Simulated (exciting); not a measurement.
# GaS: the S K edge from the Bethe–Salpeter equation, part 3 of 3

How far do the exchange and direct terms reshape the S K edge of GaS?

exciting sodium; X-ray absorption, core-level Bethe-Salpeter equation, exchange and statically screened direct term, Tamm-Dancoff, all-electron LAPW+lo LDA.

So far. Step 5 (Independent particles): Maxima (height): 1.3 eV (0.55), 4.9 eV (0.36), 6.0 eV (0.35), 7.4 eV (0.39) and 8.7 eV (0.31); 3 lower ones aren't listed. Against the singlet run the r.m.s. difference is 71 %. Moving the earlier curve by +2.0 eV leaves 33 %. The highest maximum lies at 1.3 eV (0.55), against -0.7 eV (1.00). Step 6 (Exchange alone): Maxima (height): 1.3 eV (0.55), 4.9 eV (0.36), 6.0 eV (0.35), 7.5 eV (0.39) and 8.7 eV (0.31); 3 lower ones aren't listed.

## Step 8: Local-field cutoff

Changed against the first singlet run: cutoff of the screened term (bohr⁻¹) from 3 to 4.

input.xml reads:

```
<input>
  <title>GaS</title>
  <structure speciespath="." autormt="false" epslat="1.0e-5">
    <crystal>
      <basevect>3.4049545395 1.9658514199 15.0975993018</basevect>
      <basevect>-3.4049545395 1.9658514199 15.0975993018</basevect>
      <basevect>0.0000000000 -3.9317028399 15.0975993018</basevect>
    </crystal>
    <species speciesfile="Ga.xml" rmt="2.233">
      <atom coord="0.0508241900 0.0508241900 0.0508241900"/>
      <atom coord="0.9491758100 0.9491758100 0.9491758100"/>
    </species>
    <species speciesfile="S.xml" rmt="2.052">
      <atom coord="0.7619481300 0.7619481300 0.7619481300"/>
      <atom coord="0.2380518700 0.2380518700 0.2380518700"/>
    </species>
  </structure>
  <groundstate do="skip" xctype="LDA_PW" ngridk="3 3 3" rgkmax="7" gmaxvr="14" nempty="8" swidth="0.001" maxscl="100" epsengy="1e-5"/>
  <xs xstype="BSE" ngridk="3 3 3" ngridq="3 3 3" vkloff="0.097 0.273 0.493" rgkmax="7" nempty="35" gqmax="4" lmaxapwwf="5" lmaxemat="2" broad="0.01654" tevout="true">
    <energywindow intv="87.464 89.081" points="439"/>
    <screening screentype="full" nempty="60"/>
    <BSE xas="true" xasspecies="2" xasatom="1" xasedge="K" bsetype="singlet" nstlxas="1 31"/>
    <qpointset>
      <qpoint>0 0 0</qpoint>
    </qpointset>
    <plan>
      <doonly task="xsgeneigvec"/>
      <doonly task="screen"/>
      <doonly task="scrcoulint"/>
    </plan>
  </xs>
</input>
```

input.xml for the exchange start (cutoff and plan only) reads:

```
  gqmax="3"
  <plan>
    <doonly task="exccoulint"/>
  </plan>
```

input.xml for the last start (plan only) reads:

```
  <plan>
    <doonly task="bse"/>
  </plan>
```

On the command line:

```sh
$ OMP_NUM_THREADS=1 mpirun -n 4 exciting
$ OMP_NUM_THREADS=1 mpirun -n 4 exciting
$ OMP_NUM_THREADS=4 exciting
```

Numbers of over 12 decimals in the logs are rounded to 6 here.

Log:

```text
| EXCITING SODIUM started for task xsgeneigvec ( 301)                          =
One-shot GS runs for BSE calculations
One-shot GS runs for k+qmt/2 grids
Info(xsgeneigvec): Generating eigenvectors for Q-point      1
Info(xsgeneigvec): Generation of eigenvectors finished
| EXCITING SODIUM started for task screen ( 430)                               =
Info(screenlauncher): Calculating screening for unshifted q-grid.
Info(screenlauncher): Number of q points:       6
Info(screenlauncher): lowest (partially)  unoccupied state:     20
[...]
Info(setup_bse_block): Setting up RR part of hamiltonian
Info(setup_bse_block): Singlet spin state
Info(bse): Diagonalizing RR Hamiltonian (TDA)
Info(bse): Invoking Lapack routine ZHEEVR
      1674 eigen solutions found in the interval:
         i1=       1 i2=    1674
Info(bse): Writing excition energies and oscillator strengths to text file.
Info(makespectrum_dist): Making spectrum using formula for coupling with time reversed AR basis.
Info(makespectrum_dist): Using formalism for vanishing momentum transfer.
Info(writederived): Writing quantities derived from the macroscopic dielectric function.
Info(bselauncher): Spectrum finished for iqmt=  1
Info(bselauncher): All done for BSE type singlet
```

It took 15 min on 4 MPI ranks of Arm Neoverse V2, shared host.

Wall time by task: xsgeneigvec 6.3 s, screen 4.3 min, scrcoulint 6.1 min, exccoulint 4.4 min, bse 4 s.

Against the singlet run the r.m.s. difference is 2 %. The first bright state moves from -1.08 to -1.04 eV. 

```
E (eV)  first run  this run
  -5.0       0.02      0.02
  -4.0       0.03      0.03
  -3.0       0.06      0.06
  -2.0       0.17      0.16
  -1.0       0.86      0.85
   0.0       0.65      0.65
   1.0       0.30      0.30
   2.0       0.27      0.27
   3.0       0.31      0.30
   4.0       0.37      0.37
   5.0       0.34      0.34
   6.0       0.34      0.34
   7.0       0.28      0.28
   8.0       0.22      0.22
   9.0       0.17      0.17
  10.0       0.15      0.16
  11.0       0.15      0.15
  12.0       0.16      0.16
  13.0       0.20      0.21
  14.0       0.17      0.17
  15.0       0.17      0.17
  16.0       0.15      0.16
  17.0       0.15      0.15
```

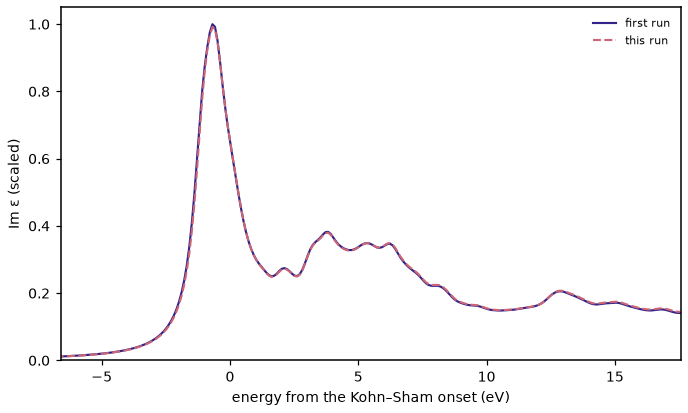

This run beside the first singlet run.

## Step 9: Shipped basis

Changed against the first singlet run: added local orbitals (Ha) from 0.9 to none.

Changes to input.xml since step 8:

```diff
@@ -18,4 +18,4 @@
   <groundstate do="skip" xctype="LDA_PW" ngridk="3 3 3" rgkmax="7" gmaxvr="14" nempty="8" swidth="0.001" maxscl="100" epsengy="1e-5"/>
-  <xs xstype="BSE" ngridk="3 3 3" ngridq="3 3 3" vkloff="0.097 0.273 0.493" rgkmax="7" nempty="35" gqmax="4" lmaxapwwf="5" lmaxemat="2" broad="0.01654" tevout="true">
-    <energywindow intv="87.464 89.081" points="439"/>
+  <xs xstype="BSE" ngridk="3 3 3" ngridq="3 3 3" vkloff="0.097 0.273 0.493" rgkmax="7" nempty="35" gqmax="3" lmaxapwwf="5" lmaxemat="2" broad="0.01654" tevout="true">
+    <energywindow intv="87.468 89.085" points="439"/>
     <screening screentype="full" nempty="60"/>
@@ -27,4 +27,8 @@
       <doonly task="xsgeneigvec"/>
+      <doonly task="writepmatxs"/>
+      <doonly task="scrgeneigvec"/>
+      <doonly task="scrwritepmat"/>
       <doonly task="screen"/>
       <doonly task="scrcoulint"/>
+      <doonly task="exccoulint"/>
     </plan>
```

input.xml for the last start (plan only) reads:

```
  <plan>
    <doonly task="bse"/>
  </plan>
```

On the command line:

```sh
$ OMP_NUM_THREADS=1 mpirun -n 4 exciting
$ OMP_NUM_THREADS=4 exciting
```

Log:

```text
| EXCITING SODIUM started for task xsgeneigvec ( 301)                          =
One-shot GS runs for BSE calculations
One-shot GS runs for k+qmt/2 grids
Info(xsgeneigvec): Generating eigenvectors for Q-point      1
Info(xsgeneigvec): Generation of eigenvectors finished
| EXCITING SODIUM started for task writepmatxs ( 320)                          =
Info(writepmatxs): Momentum matrix elements finished
| EXCITING SODIUM started for task scrgeneigvec ( 401)                         =
One-shot GS runs for BSE calculations
One-shot GS runs for k+qmt/2 grids
[...]
Info(setup_bse_block): Setting up RR part of hamiltonian
Info(setup_bse_block): Singlet spin state
Info(bse): Diagonalizing RR Hamiltonian (TDA)
Info(bse): Invoking Lapack routine ZHEEVR
      1674 eigen solutions found in the interval:
         i1=       1 i2=    1674
Info(bse): Writing excition energies and oscillator strengths to text file.
Info(makespectrum_dist): Making spectrum using formula for coupling with time reversed AR basis.
Info(makespectrum_dist): Using formalism for vanishing momentum transfer.
Info(writederived): Writing quantities derived from the macroscopic dielectric function.
Info(bselauncher): Spectrum finished for iqmt=  1
Info(bselauncher): All done for BSE type singlet
```

It took 11 min on 4 MPI ranks.

The spectrum differs from the singlet run by 7 % r.m.s. The first bright state moves from -1.08 to -0.98 eV. The lowest bare transition of this run lies at 0.46 eV, against 0.35. The linearised basis grows poor far above its energy parameter.

```
E (eV)  first run  this run
  -5.0       0.02      0.02
  -4.0       0.03      0.03
  -3.0       0.06      0.06
  -2.0       0.17      0.15
  -1.0       0.86      0.78
   0.0       0.65      0.70
   1.0       0.30      0.31
   2.0       0.27      0.26
   3.0       0.31      0.28
   4.0       0.37      0.37
   5.0       0.34      0.32
   6.0       0.34      0.33
   7.0       0.28      0.27
   8.0       0.22      0.21
   9.0       0.17      0.17
  10.0       0.15      0.15
  11.0       0.15      0.14
  12.0       0.16      0.15
  13.0       0.20      0.19
  14.0       0.17      0.17
  15.0       0.17      0.16
  16.0       0.15      0.14
  17.0       0.15      0.14
```

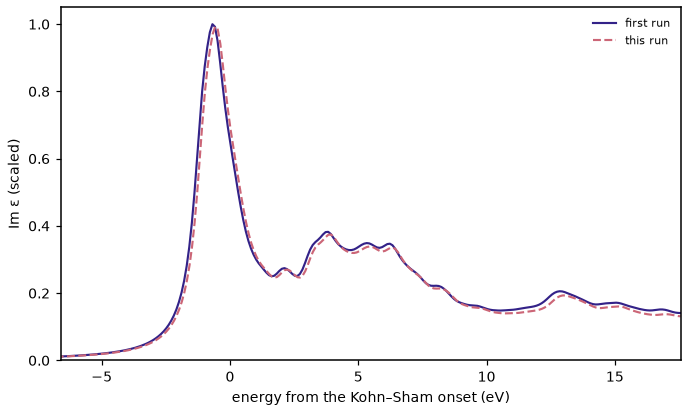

This run beside the first singlet run.

## Step 10: The levels of theory side by side

```
  level  curve passes 0.15 (eV)  highest maximum (eV)  its height
     IP                     0.1                   1.3        0.55
    RPA                     0.1                   1.3        0.55
singlet                    -2.1                  -0.7        1.00
```

```
E (eV)    IP   RPA  singlet
  -5.0  0.01  0.01     0.02
  -4.0  0.01  0.01     0.03
  -3.0  0.02  0.02     0.06
  -2.0  0.02  0.02     0.17
  -1.0  0.04  0.04     0.86
   0.0  0.14  0.14     0.65
   1.0  0.50  0.50     0.30
   2.0  0.40  0.40     0.27
   3.0  0.26  0.26     0.31
   4.0  0.26  0.26     0.37
   5.0  0.36  0.36     0.34
   6.0  0.35  0.35     0.34
   7.0  0.36  0.36     0.28
   8.0  0.33  0.33     0.22
   9.0  0.31  0.31     0.17
  10.0  0.27  0.27     0.15
  11.0  0.21  0.21     0.15
  12.0  0.18  0.18     0.16
  13.0  0.18  0.18     0.20
  14.0  0.26  0.26     0.17
  15.0  0.23  0.23     0.17
  16.0  0.26  0.26     0.15
  17.0  0.22  0.22     0.15
```

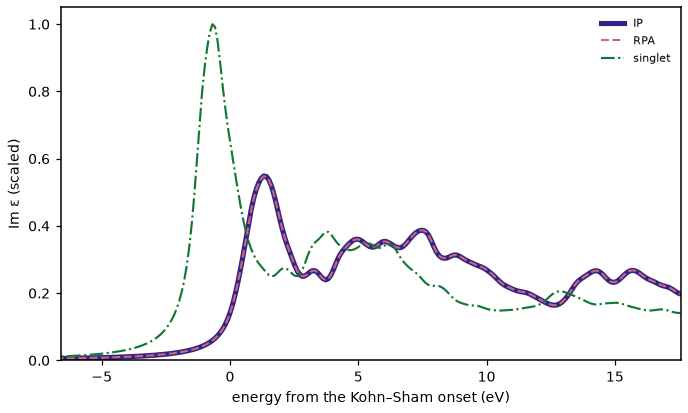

The spectrum at each level.

## Step 11: Outcome

```json
{
 "absorber and edge": "S K, atom 3",
 "surroundings": "3 Ga at 2.34 Å (pyramidal, site symmetry 3m)",
 "first bright state": "-1.08 eV from the Kohn–Sham onset, on this mesh",
 "highest maximum": "-0.7 eV",
 "cost of the BSE run": "12 min on 4 MPI ranks of Arm Neoverse V2, shared host; the last task ran on as many threads"
}
```

**Reading.** Is a core exciton bound? Yes on this mesh: the first bright state (over 5 % of the brightest) lies at -1.08 eV from the Kohn–Sham onset and at -1.43 eV from the lowest bare transition of its own mesh. Changing the half width (eV) from 0.45 to 1.35 alters the spectrum by 32 % r.m.s. Changing the cutoff of the screened term (bohr⁻¹) from 3 to 4 alters the spectrum by 2 % r.m.s. Changing the added local orbitals (Ha) from 0.9 to none alters the spectrum by 7 % r.m.s. Exchange alone changes the independent-particle spectrum by 0.1 % r.m.s. A mesh of 27 points doesn't converge binding energies, and fine structure above the first lines is partly noise of the mesh. The kernel cutoff is low for a compact core orbital, so the effect of exchange is a lower bound. The zero comes from the unshifted 3×3×3 ground-state mesh; it is exact only where the band minimum lies on that mesh. The Kohn–Sham onset, 2392 eV, is no photon energy (tabulated edge of the element: 2472 eV): the scale needs a rigid shift. No quasiparticle correction widens the gap or stretches the bands. Vibrations and energy-dependent lifetimes are left out. The structure is a Materials Project entry, computed there, and may be a hypothetical form.

[Banner, clock and machine lines of the logs are left out without a mark of their own.]

[Logs are printed without paths, hosts, clocks, repeated set-up lines and the standing remarks that a program may print on its own settings, such as how far it seeks lower states.]

[Hosts, paths, dates, database ids (printed as entryN), source tags and the programs' standing remarks are cut or masked in the printed files.]
